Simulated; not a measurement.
## Charge state +2 of Ti_i (4-fold void) in TiO2 (Pbcn)

Wanted: the geometry of Ti_i (4-fold void) at charge +2 in TiO2 (Pbcn), and the states that it brings. We take a cell of 96 host atoms with 1 Ti put in.

Main program and level: unnamed code; plane-wave PAW DFT, r2SCAN; relaxation and single points of a defect supercell at fixed charge in a uniform background.

### Step 1. Set-up

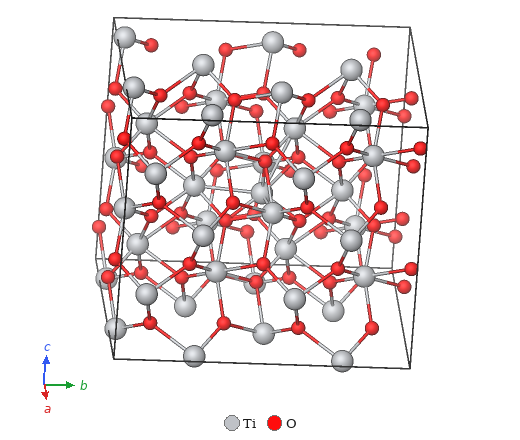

The cell as given, slightly off an axis (titanium light grey, oxygen red). Some periodic images of atoms are drawn too.

The cell holds 97 atoms: 33 Ti and 64 O. Cell: a = 9.092 Å, b = 11.028 Å, c = 9.789 Å, α = 90.0°, β = 90.0°, γ = 90.0°. It derives from TiO2 (space group Pbcn). Nearest the centre at fractional (0.312, 0.062, 0.378): Ti97 at 0.00 Å, O23 at 1.72 Å, O31 at 1.72 Å, O9 at 1.73 Å, Ti52 at 1.73 Å, O12 at 2.29 Å, O30 at 2.38 Å, O10 at 2.44 Å. The cell carries charge +2.

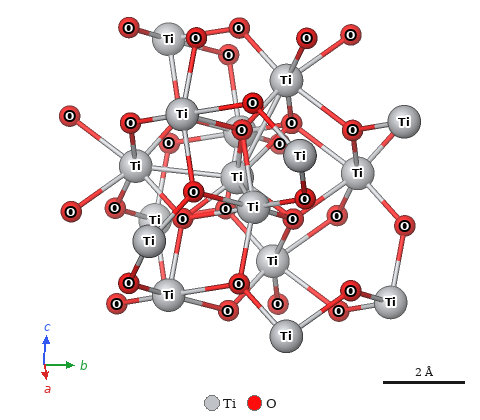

The atoms within 5 Å of the centre.

The host's dielectric constants go in as inputs: (8.12, 6.56, 7.66) for the electrons alone, (96.87, 32.60, 88.33) with the ions, computed on the host (DFPT, PBEsol, on the r2SCAN cell), and a cell off the functional's own equilibrium shifts the ionic part.

The cell's shortest repeat is 9.1 Å.

### Step 2. Relaxation, r2SCAN

Each atom starts 0.05 Å or so off its site in a random direction. Forces are taken at one point at (¼, ¼, ¼). The cell holds 2 electrons fewer than the neutral one, with a uniform background that keeps it neutral on the whole.

Contents of qp2.relax/input.yaml:

```yaml
crystal:
  lattice:
    - [9.09219236, 0.0, 0.0]
    - [0.0, 11.02767219, 0.0]
    - [0.0, 0.0, 9.78926936]
  atoms:
    - { symbol: Ti, position: [0.25, 0.33790918, 0.375] }
    - { symbol: Ti, position: [0.0, 0.41209082, 0.125] }
    - { symbol: Ti, position: [0.25, 0.16209082, 0.125] }
    - { symbol: Ti, position: [0.0, 0.08790918, 0.375] }
    - { symbol: O, position: [0.36443544, 0.30908056, 0.04041664] }
    - { symbol: O, position: [0.11443544, 0.44091944, 0.45958336] }
    - { symbol: O, position: [0.38556456, 0.44091944, 0.29041664] }
    - { symbol: O, position: [0.13556456, 0.30908056, 0.20958336] }
    - { symbol: O, position: [0.36443544, 0.19091944, 0.29041664] }
    - { symbol: O, position: [0.11443544, 0.05908056, 0.20958336] }
    - { symbol: O, position: [0.38556456, 0.05908056, 0.04041664] }
    - { symbol: O, position: [0.13556456, 0.19091944, 0.45958336] }
[... 2 atom lines left out ...]
    - { symbol: Ti, position: [0.25, 0.16209082, 0.625] }
[... 1 atom line left out ...]
    - { symbol: O, position: [0.36443544, 0.30908056, 0.54041664] }
[... 2 atom lines left out ...]
    - { symbol: O, position: [0.13556456, 0.30908056, 0.70958336] }
    - { symbol: O, position: [0.36443544, 0.19091944, 0.79041664] }
    - { symbol: O, position: [0.11443544, 0.05908056, 0.70958336] }
    - { symbol: O, position: [0.38556456, 0.05908056, 0.54041664] }
    - { symbol: O, position: [0.13556456, 0.19091944, 0.95958336] }
    - { symbol: Ti, position: [0.25, 0.83790918, 0.375] }
    - { symbol: Ti, position: [0.0, 0.91209082, 0.125] }
[... 2 atom lines left out ...]
    - { symbol: O, position: [0.36443544, 0.80908056, 0.04041664] }
    - { symbol: O, position: [0.11443544, 0.94091944, 0.45958336] }
    - { symbol: O, position: [0.38556456, 0.94091944, 0.29041664] }
    - { symbol: O, position: [0.13556456, 0.80908056, 0.20958336] }
    - { symbol: O, position: [0.36443544, 0.69091944, 0.29041664] }
[... 2 atom lines left out ...]
    - { symbol: O, position: [0.13556456, 0.69091944, 0.45958336] }
[... 1 atom line left out ...]
    - { symbol: Ti, position: [0.0, 0.91209082, 0.625] }
[... 2 atom lines left out ...]
    - { symbol: O, position: [0.36443544, 0.80908056, 0.54041664] }
    - { symbol: O, position: [0.11443544, 0.94091944, 0.95958336] }
    - { symbol: O, position: [0.38556456, 0.94091944, 0.79041664] }
    - { symbol: O, position: [0.13556456, 0.80908056, 0.70958336] }
[... 7 atom lines left out ...]
    - { symbol: Ti, position: [0.5, 0.08790918, 0.375] }
[... 3 atom lines left out ...]
    - { symbol: O, position: [0.63556456, 0.30908056, 0.20958336] }
    - { symbol: O, position: [0.86443544, 0.19091944, 0.29041664] }
    - { symbol: O, position: [0.61443544, 0.05908056, 0.20958336] }
[... 1 atom line left out ...]
    - { symbol: O, position: [0.63556456, 0.19091944, 0.45958336] }
[... 9 atom lines left out ...]
    - { symbol: O, position: [0.61443544, 0.05908056, 0.70958336] }
    - { symbol: O, position: [0.88556456, 0.05908056, 0.54041664] }
[... 1 atom line left out ...]
    - { symbol: Ti, position: [0.75, 0.83790918, 0.375] }
    - { symbol: Ti, position: [0.5, 0.91209082, 0.125] }
[... 3 atom lines left out ...]
    - { symbol: O, position: [0.61443544, 0.94091944, 0.45958336] }
    - { symbol: O, position: [0.88556456, 0.94091944, 0.29041664] }
    - { symbol: O, position: [0.63556456, 0.80908056, 0.20958336] }
[... 5 atom lines left out ...]
    - { symbol: Ti, position: [0.5, 0.91209082, 0.625] }
[... 10 atom lines left out ...]
    - { symbol: Ti, position: [0.312369, 0.062218, 0.378465] }
  host:
    repeats: [2, 2, 2]
    atoms:
      - { symbol: Ti, position: [0.5, 0.67581836, 0.75] }
      - { symbol: Ti, position: [0.0, 0.82418164, 0.25] }
      # ... 10 more atoms of the perfect host
total_charge: 2
basis:
  ecutwfc: 500
  xc_grid: 2
hamiltonian:
  xc: r2scan
  pseudopotentials: { kind: paw, paw: { folder: soft_1 } }
kpoints:
  mp_grid: { grid: [1, 1, 1], shift: [0.25, 0.25, 0.25] }
scf:
  occupations: { method: fixed }
  max_iter: 60
output:
  forces: true
  charged_corrections:
    epsilon: [8.12, 6.56, 7.66]
    static_epsilon: [96.87, 32.6, 88.33]
    defect_position: [0.312369, 0.062218, 0.378465]
relax:
  f_tol: 0.02
  max_steps: 80
  random_displacement: { amplitude: 0.05, seed: 9601 }
checkpoint:
  write: "../qp2.relax.run"
  compress: false
  write_wavefunctions: true
  write_every: 100000
```

On the command line:

```console
dft run input.yaml --threads 5 --pin off --max-ram 37683MiB --backend cuda --events-out ev --progress --plain --runs-dir out
```

Numbers of over 12 decimals in the logs are rounded to 6 here.

Log:

```text
[... repeated set-up lines and file paths are left out, and long positions are rounded to six places ...]
Engine: dft, x86_64-unknown-linux-gnu
Pseudopotentials: kind: paw
Pseudopotential: Ti, paw, valence charge 12, recommended cutoff 500 eV (meta_gga), soft_1/Ti.paw
Pseudopotential: O, paw, valence charge 6, recommended cutoff 500 eV (meta_gga), soft_1/O.paw
Functional definition: r2SCAN
  parameter k0 = 0.174
  parameter k1 = 0.065
  parameter a1 = 4.9479
  exchange = r2scan_x(k0 = k0, k1 = k1, a1 = a1)
  correlation = r2scan_c
device memory: the entry about to start is reckoned to put 6.1 GiB on a device that reports 73.5 GiB free
GPU FFT provider: cuFFT
GPU libraries: cuBLAS 13.8.2, cuFFT 12.4.0, cuSOLVER 12.3.4
Crystal: 97 atoms, lattice volume = 981.528 Å³
Basis set: ecut = 500 eV, 24899 PW (Γ), exchange–correlation on 144×162×144 points (8 copies of the dense FFT grid, shifted against one another)
Bands: 486, of which v1, the nominal top of the filled ones, is band 389 counted from 1 (388 counted from 0)
Symmetry: 1 space group operations
k-points: 1
Non-local potential: Ti, projectors of the file, l = 0: 3, l = 1: 2, l = 2: 3, l = 3: 1
Non-local potential: O, projectors of the file, l = 0: 2, l = 1: 2, l = 2: 1
PAW form: soft (Blöchl's): semilocal exchange-correlation on the pseudo side does not see the compensation charge
PAW frozen core: Ti, regenerated for the run's functional (the file was generated under x = pbe(κ = 0.804, μ = 0.219515), c = pbe(β = 0.066725))
PAW frozen core: O, regenerated for the run's functional (the file was generated under x = pbe(κ = 0.804, μ = 0.219515), c = pbe(β = 0.066725))
PAW one-centre angular grid: Ti, 590 points (default); XC on 160 Gauss nodes
PAW one-centre angular grid: O, 302 points (default); XC on 160 Gauss nodes
Initial density: superposition of atomic densities (chi_scale 0.1, normalization cell, long waves kept (reshape's long-wave potential 0.49 eV rms))
Initial wavefunctions: pseudopotential atomic-orbital guess
GPU buffer pool allocated for 419904 grid points (all kernels)
GPU transforms: local potential and band sums: pruned to the plane-wave sphere, on 72×81×72
Functional: x = r2scan, c = r2scan; τ floored in thin density (d = 2e-4 eV/Å³)
SCF iter   1: F=—  HF=-119215.290684 eV  |F-HF|=—  |Δ(HF+E_count)|=         —  Δρ=1.17e-1  dr2=3.11e2  dr2_τ=1.41e1  ethr=3.10e-3  ⟨swp⟩=4.0  Hψ=1316  notcnv=0  defer=94
preconditioner: auto → Resta (q_TF=auto, 2.625 Å⁻¹)  ε∞=7.4  [insulator: Δε(μ)=0.026 eV  Ē_g=10.656 eV  n_scr=286 (ndim 8)  ℏωp=26.9 eV  f_vac=0.000  ε∞_Penn≈7.4]
SCF iter   2: F=—  HF=-119204.462588 eV  |F-HF|=—  |Δ(HF+E_count)|=    1.08e1  Δρ=7.36e-2  dr2=7.17e1  dr2_τ=8.21e0  ethr=3.10e-3  ⟨swp⟩=4.0  Hψ=1162  notcnv=0  defer=88
SCF iter   3: F=—  HF=-119197.202648 eV  |F-HF|=—  |Δ(HF+E_count)|=    7.26e0  Δρ=3.81e-2  dr2=1.40e1  dr2_τ=7.13e-1  ethr=3.10e-3  ⟨swp⟩=4.0  Hψ=921  notcnv=0  defer=93
SCF iter   4: F=—  HF=-119197.136701 eV  |F-HF|=—  |Δ(HF+E_count)|=   6.59e-2  Δρ=2.65e-2  dr2=7.74e0  dr2_τ=5.83e-1  ethr=1.80e-3  ⟨swp⟩=3.0  Hψ=913  notcnv=0  defer=95
SCF iter   5: F=—  HF=-119197.090709 eV  |F-HF|=—  |Δ(HF+E_count)|=   4.60e-2  Δρ=1.31e-2  dr2=1.97e0  dr2_τ=1.14e-1  ethr=9.95e-4  ⟨swp⟩=2.0  Hψ=882  notcnv=0  defer=95
SCF iter   6: F=—  HF=-119196.948441 eV  |F-HF|=—  |Δ(HF+E_count)|=   1.42e-1  Δρ=5.16e-3  dr2=2.86e-1  dr2_τ=2.71e-2  ethr=2.53e-4  ⟨swp⟩=4.0  Hψ=792  notcnv=0  defer=95
SCF iter   7: F=—  HF=-119196.914717 eV  |F-HF|=—  |Δ(HF+E_count)|=   3.37e-2  Δρ=1.88e-3  dr2=4.31e-2  dr2_τ=4.29e-3  ethr=3.68e-5  ⟨swp⟩=2.0  Hψ=778  notcnv=0  defer=95
SCF iter   8: F=—  HF=-119196.917547 eV  |F-HF|=—  |Δ(HF+E_count)|=   2.83e-3  Δρ=9.14e-4  dr2=8.31e-3  dr2_τ=7.16e-4  ethr=5.54e-6  ⟨swp⟩=3.0  Hψ=656  notcnv=0  defer=95
SCF iter   9: F=—  HF=-119196.921315 eV  |F-HF|=—  |Δ(HF+E_count)|=   3.77e-3  Δρ=4.95e-4  dr2=3.08e-3  dr2_τ=2.12e-4  ethr=1.07e-6  ⟨swp⟩=2.0  Hψ=872  notcnv=0  defer=95
SCF iter  10: F=—  HF=-119196.921124 eV  |F-HF|=—  |Δ(HF+E_count)|=   1.91e-4  Δρ=1.98e-4  dr2=3.88e-4  dr2_τ=4.63e-5  ethr=3.96e-7  ⟨swp⟩=2.0  Hψ=742  notcnv=0  defer=95
SCF iter  11: F=—  HF=-119196.921103 eV  |F-HF|=—  |Δ(HF+E_count)|=   2.12e-5  Δρ=7.74e-5  dr2=5.18e-5  dr2_τ=5.69e-6  ethr=4.99e-8  ⟨swp⟩=2.0  Hψ=647  notcnv=0  defer=95
SCF iter  12: F=-119196.921105 eV  HF=-119196.921107 eV  |F-HF|=2.25e-6  |Δ(HF+E_count)|=   4.67e-6  Δρ=3.10e-5  dr2=8.22e-6  dr2_τ=9.13e-7  ethr=1.29e-9  ⟨swp⟩=2.0  Hψ=1530  notcnv=0
SCF 1 converged in 12 iterations: F = -119196.921105 eV  dr2 = 8.22e-6
  greatest PAW one-centre occupation: 1.004 electrons in one spin orbital (limit 2), on the Ti atom at site 96 (counted from 0), in its partial waves of l = 1
relax step   1: F+E_penalty+E_count = -119196.92110522 eV  Δ(F+E_penalty+E_count) = +0.000e0 eV  max|allowed force component| = 2.433e1 eV/Å  Δτ_max = 0.0000 Å  (12 SCF iters, dr2 threshold 1.00e-5 eV, accepted)
[... the SCF cycles and remarks between the steps are left out from here to the last step ...]
relax step   2: F+E_penalty+E_count = -119206.72910728 eV  Δ(F+E_penalty+E_count) = -9.808e0 eV  max|allowed force component| = 1.543e1 eV/Å  Δτ_max = 0.1639 Å  (9 SCF iters, dr2 threshold 1.00e-4 eV, accepted)
relax step   3: F+E_penalty+E_count = -119209.90682191 eV  Δ(F+E_penalty+E_count) = -3.178e0 eV  max|allowed force component| = 4.312e0 eV/Å  Δτ_max = 0.1948 Å  (8 SCF iters, dr2 threshold 1.00e-4 eV, accepted)
relax step   4: F+E_penalty+E_count = -119210.84820595 eV  Δ(F+E_penalty+E_count) = -9.414e-1 eV  max|allowed force component| = 6.497e-1 eV/Å  Δτ_max = 0.2000 Å  (8 SCF iters, dr2 threshold 1.00e-4 eV, accepted)
relax step   5: F+E_penalty+E_count = -119211.00274279 eV  Δ(F+E_penalty+E_count) = -1.545e-1 eV  max|allowed force component| = 3.689e-1 eV/Å  Δτ_max = 0.0755 Å  (8 SCF iters, dr2 threshold 2.64e-5 eV, accepted)
relax step   6: F+E_penalty+E_count = -119211.03341746 eV  Δ(F+E_penalty+E_count) = -3.067e-2 eV  max|allowed force component| = 9.398e-2 eV/Å  Δτ_max = 0.0246 Å  (7 SCF iters, dr2 threshold 8.51e-6 eV, accepted)
relax step   7: F+E_penalty+E_count = -119211.03675857 eV  Δ(F+E_penalty+E_count) = -3.341e-3 eV  max|allowed force component| = 3.070e-2 eV/Å  Δτ_max = 0.0132 Å  (8 SCF iters, dr2 threshold 5.73e-7 eV, accepted)
SCF iter   1: F=—  HF=-119211.026373 eV  |F-HF|=—  |Δ(HF+E_count)|=         —  Δρ=4.31e-4  dr2=1.56e-3  dr2_τ=1.56e-2  ethr=1.73e-6  ⟨swp⟩=5.0  Hψ=1025  notcnv=0  defer=95
SCF iter   2: F=—  HF=-119211.030382 eV  |F-HF|=—  |Δ(HF+E_count)|=   4.01e-3  Δρ=2.33e-4  dr2=3.44e-4  dr2_τ=4.42e-5  ethr=2.00e-7  ⟨swp⟩=4.0  Hψ=911  notcnv=0  defer=93
SCF iter   3: F=—  HF=-119211.030449 eV  |F-HF|=—  |Δ(HF+E_count)|=   6.75e-5  Δρ=1.30e-4  dr2=1.40e-4  dr2_τ=1.17e-5  ethr=4.43e-8  ⟨swp⟩=4.0  Hψ=771  notcnv=0  defer=78
SCF iter   4: F=—  HF=-119211.030430 eV  |F-HF|=—  |Δ(HF+E_count)|=   1.90e-5  Δρ=3.83e-5  dr2=1.56e-5  dr2_τ=1.87e-6  ethr=1.80e-8  ⟨swp⟩=3.0  Hψ=769  notcnv=0  defer=78
SCF iter   5: F=—  HF=-119211.037432 eV  |F-HF|=—  |Δ(HF+E_count)|=   7.00e-3  Δρ=1.84e-5  dr2=2.81e-6  dr2_τ=2.79e-7  ethr=2.01e-9  ⟨swp⟩=4.0  Hψ=770  notcnv=0  defer=78
SCF iter   6: F=—  HF=-119211.037433 eV  |F-HF|=—  |Δ(HF+E_count)|=   4.43e-7  Δρ=8.92e-6  dr2=6.93e-7  dr2_τ=6.56e-8  ethr=3.61e-10  ⟨swp⟩=4.0  Hψ=770  notcnv=0  defer=78
SCF iter   7: F=—  HF=-119211.037433 eV  |F-HF|=—  |Δ(HF+E_count)|=   1.08e-7  Δρ=3.37e-6  dr2=1.16e-7  dr2_τ=1.07e-8  ethr=8.91e-11  ⟨swp⟩=4.0  Hψ=767  notcnv=0  defer=78
SCF iter   8: F=-119211.037433 eV  HF=-119211.037433 eV  |F-HF|=9.31e-10  |Δ(HF+E_count)|=   1.72e-9  Δρ=1.41e-6  dr2=1.55e-8  dr2_τ=1.55e-9  ethr=1.29e-11  ⟨swp⟩=6.0  Hψ=1295  notcnv=0
SCF 8 converged in 8 iterations: F = -119211.037433 eV  dr2 = 1.55e-8
relax step   8: F+E_penalty+E_count = -119211.03743266 eV  Δ(F+E_penalty+E_count) = -6.741e-4 eV  max|allowed force component| = 1.295e-2 eV/Å  Δτ_max = 0.0052 Å  (8 SCF iters, accepted)
NSCF: frozen V_eff on 1 k-points
the band table was solved once a step of the walk had ended and its energy, with any forces and stress, was formed, with the checks that follow a solve (2279 applications of the Hamiltonian). They found nothing against the state; [...]
iter 1 solved again at ethr=2.11e-12 eV; its pass at ethr=3.10e-3 eV (dr2=1.64e-8 eV) is discarded
SCF iter   1: F=—  HF=-119211.037433 eV  |F-HF|=—  |Δ(HF+E_count)|=         —  Δρ=1.41e-6  dr2=1.56e-8  dr2_τ=1.55e-9  ethr=2.11e-12  ⟨swp⟩=2.0  Hψ=1736  notcnv=0
SCF iter   2: F=-119211.037433 eV  HF=-119211.037433 eV  |F-HF|=6.26e-10  |Δ(HF+E_count)|=   2.42e-9  Δρ=8.11e-7  dr2=5.94e-9  dr2_τ=5.02e-10  ethr=2.01e-12  ⟨swp⟩=5.0  Hψ=1074  notcnv=0
SCF 9 converged in 2 iterations: F = -119211.037433 eV  dr2 = 5.94e-9
NSCF: frozen V_eff on 1 k-points
the band table was solved once a step of the walk had ended and its energy, with any forces and stress, was formed, with the checks that follow a solve (1785 applications of the Hamiltonian). They found nothing against the state; [...]
SCF converged after 2 iterations
Free energy (F): -119211.037433 eV
Harris-Foulkes:  -119211.037433 eV  (|F-HF|=6.26e-10)
Internal energy: -119211.037433 eV  (E = F + TS)
E sigma→0 (E₀):  -119211.037433 eV
Fermi energy:    11.372801 eV
--- Per-component energies (eV) ---
  E_band       = -6853.623665
  E_kinetic    = 20072.721928
  E_local      = -50116.167910  (includes V_loc(G=0)·N_el)
  E_nonlocal   = 5147.180070
  E_hartree    = 18915.221971
  E_xc         = -8291.089651
  E_vxc        = -11911.748716  (∫ρ·V_xc dr)
  E_paw        = -45119.172908  (= ΣΔE_a)
  E_vpaw       = -8637.132731  (= ΣTr[D̂ρ^β])
  E_aug_tail   = 0.016619  (compensation charges beyond the density's cutoff)
  E_vtau       = 761.062909  (kinetic-family band-sum trace: ∫τ·v_τ [+ j·A + Jᵃ·Aᵃ] dr)
  E_ewald      = -59809.339261
  E_core_change = -10.408292  (= ΣΔE_core)
  E_smearing   = -0.000000  (= −TS)
  E_closure    = -0.000000  (closes the sum)
  E_deformation_potential = 39.084412  (in the stress; not in F)
  Σ components = -119211.037433   (vs F -119211.037433, Δ=0.00e0)
--- Forces (eV/Å), atoms counted from 1 ---
  atom   1  Ti    -0.00877724    -0.01291206    -0.00498486
  atom   2  Ti    -0.00111445    -0.00308455     0.00178104
  [... 6 atoms left out ...]
  atom   9  O     -0.00194910     0.00460086     0.00026886
  atom  10  O      0.00534895     0.00151400     0.00494438
  [... 1 atom left out ...]
  atom  12  O     -0.00266712     0.00605780     0.00224591
  [... 2 atoms left out ...]
  atom  15  Ti    -0.00591199    -0.00693461     0.00079764
  [... 7 atoms left out ...]
  atom  23  O      0.00102567     0.00260009     0.00047226
  [... 1 atom left out ...]
  atom  25  Ti     0.00401497     0.01032260    -0.00067366
  [... 4 atoms left out ...]
  atom  30  O     -0.00459745     0.00316582    -0.00627232
  atom  31  O     -0.00468286     0.00121435    -0.00135320
  [... 20 atoms left out ...]
  atom  52  Ti     0.00538946    -0.00691013    -0.00892933
  [... 44 atoms left out ...]
  atom  97  Ti    -0.00376598     0.00165282     0.00408451
  max |Σ_I F_I| component: 6.15e-3 eV/Å
--- Charged-cell corrections in eV (Makov–Payne, q = +2.000 e, ε = [96.870, 32.600, 88.330]) ---
  F (periodic)     = -119211.037433  (uncorrected; the corrections below are reported, never added to it)
  E_corr1          = +0.101681  (monopole, q²α_M/2ε̄L, of the cell on which ε is isotropic)
  F Makov-Payne    = -119210.935752  (F + E_corr1; no measured alignment; for a localised charge, not one spread in a band: unchecked)
  no potential alignment in this run, which stands beside a crystal: run the host's input off dft write-host-input, and read the two finished runs by dft place-levels (neither reads a slab, a wire or a sheet, whose cell leaves a vacuum)
--- Band table (eV) ---
  k-point 0: bands = ["-49.7305", "-49.7082", "-49.6998", "-49.6933", [... 478 left out ...] "13.8625", "13.9054", "14.0031", "14.0220"]
--- Relaxed structure (8 steps of the walk, 8 accepted, 0 SCFs on fresh bases) ---
  F+E_penalty+E_count = -119211.03743266 eV   max|allowed force component| = 1.295e-2 eV/Å
  atoms:
    - { symbol: Ti, position: [0.250552, 0.341750, 0.375474] }
    - { symbol: Ti, position: [0.001642, 0.412655, 0.126070] }
    [... 6 atoms left out ...]
    - { symbol: O, position: [0.365731, 0.186246, 0.289707] }
    - { symbol: O, position: [0.120639, 0.062382, 0.212352] }
    [... 1 atom left out ...]
    - { symbol: O, position: [0.135254, 0.186207, 0.460917] }
    [... 2 atoms left out ...]
    - { symbol: Ti, position: [0.249481, 0.171917, 0.638696] }
    [... 7 atoms left out ...]
    - { symbol: O, position: [0.380302, 0.062345, 0.538144] }
    [... 1 atom left out ...]
    - { symbol: Ti, position: [0.250701, 0.807752, 0.375340] }
    [... 4 atoms left out ...]
    - { symbol: O, position: [0.117085, 0.937288, 0.455997] }
    - { symbol: O, position: [0.384149, 0.937498, 0.294716] }
    [... 20 atoms left out ...]
    - { symbol: Ti, position: [0.528556, 0.081470, 0.371916] }
    [... 44 atoms left out ...]
    - { symbol: Ti, position: [0.250284, 0.057686, 0.375276] }
```

The job ended after 15 s (1 × NVIDIA H100 80GB HBM3 with 5 threads of AMD EPYC 7R13 (Zen 3), shared host; peak memory 2.1 GiB).

(Continued in part 2 of 2.)

[Logs are printed without paths, hosts, clocks, repeated set-up lines and the standing remarks that a program may print on its own settings, such as how far it seeks lower states.]

[Hosts, paths, dates, database ids (printed as entryN), source tags and the programs' standing remarks are cut or masked in the printed files.]

[A defect's name tells the site on which it was built; relaxed atoms can leave that site.]

[For some hosts the program warned that the k-mesh of the response run may be too coarse for force constants and the static dielectric constant; such warnings are not shown here.]
